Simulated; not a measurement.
# Bands of MgO along high-symmetry lines

MgO in the hexagonal space group P6₃/mmc, a = 3.494 Å and c = 4.194 Å. The bands below were calculated with the PBEsol functional (a plane-wave cutoff of 420 eV and 9 × 9 × 6 k-points). Dots are the computed points. Zero is the top of the valence band.

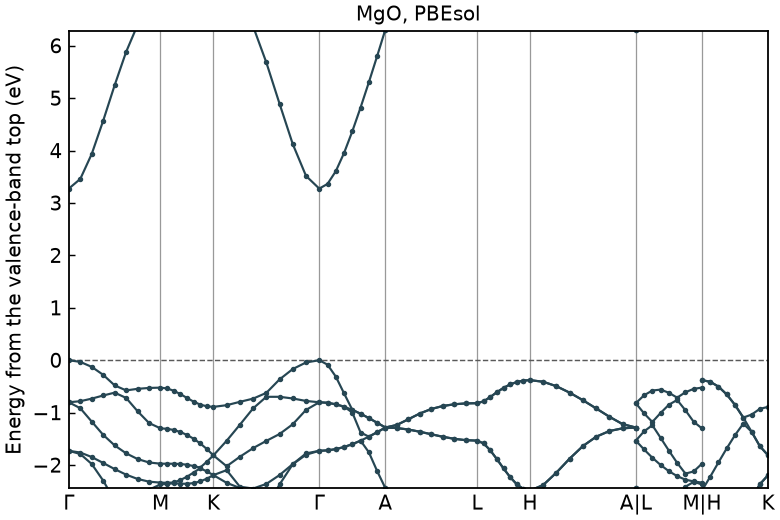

**Where on the path does the valence band peak?** At Γ.

**Where is the bottom of the conduction band?** At Γ.

**Is the gap on this path direct, and how large is it?** Direct, 3.27 eV.

Gaps from PBEsol tend to fall short of measured ones, often by a third or more. MgO normally takes another structure (Fm3̄m).

Measured cost of the runs behind these results (PBEsol, MgO, 4 atoms, k-mesh 9×9×6, cutoff 420 eV), all on 2 threads of Arm Neoverse N1, shared host:

| run | dense mesh | wall time |
| --- | --- | --- |
| cell relaxation | – | 4.3 s |
| SCF, dense-mesh levels and bands, from a saved state | 21×21×14 | 14 s |
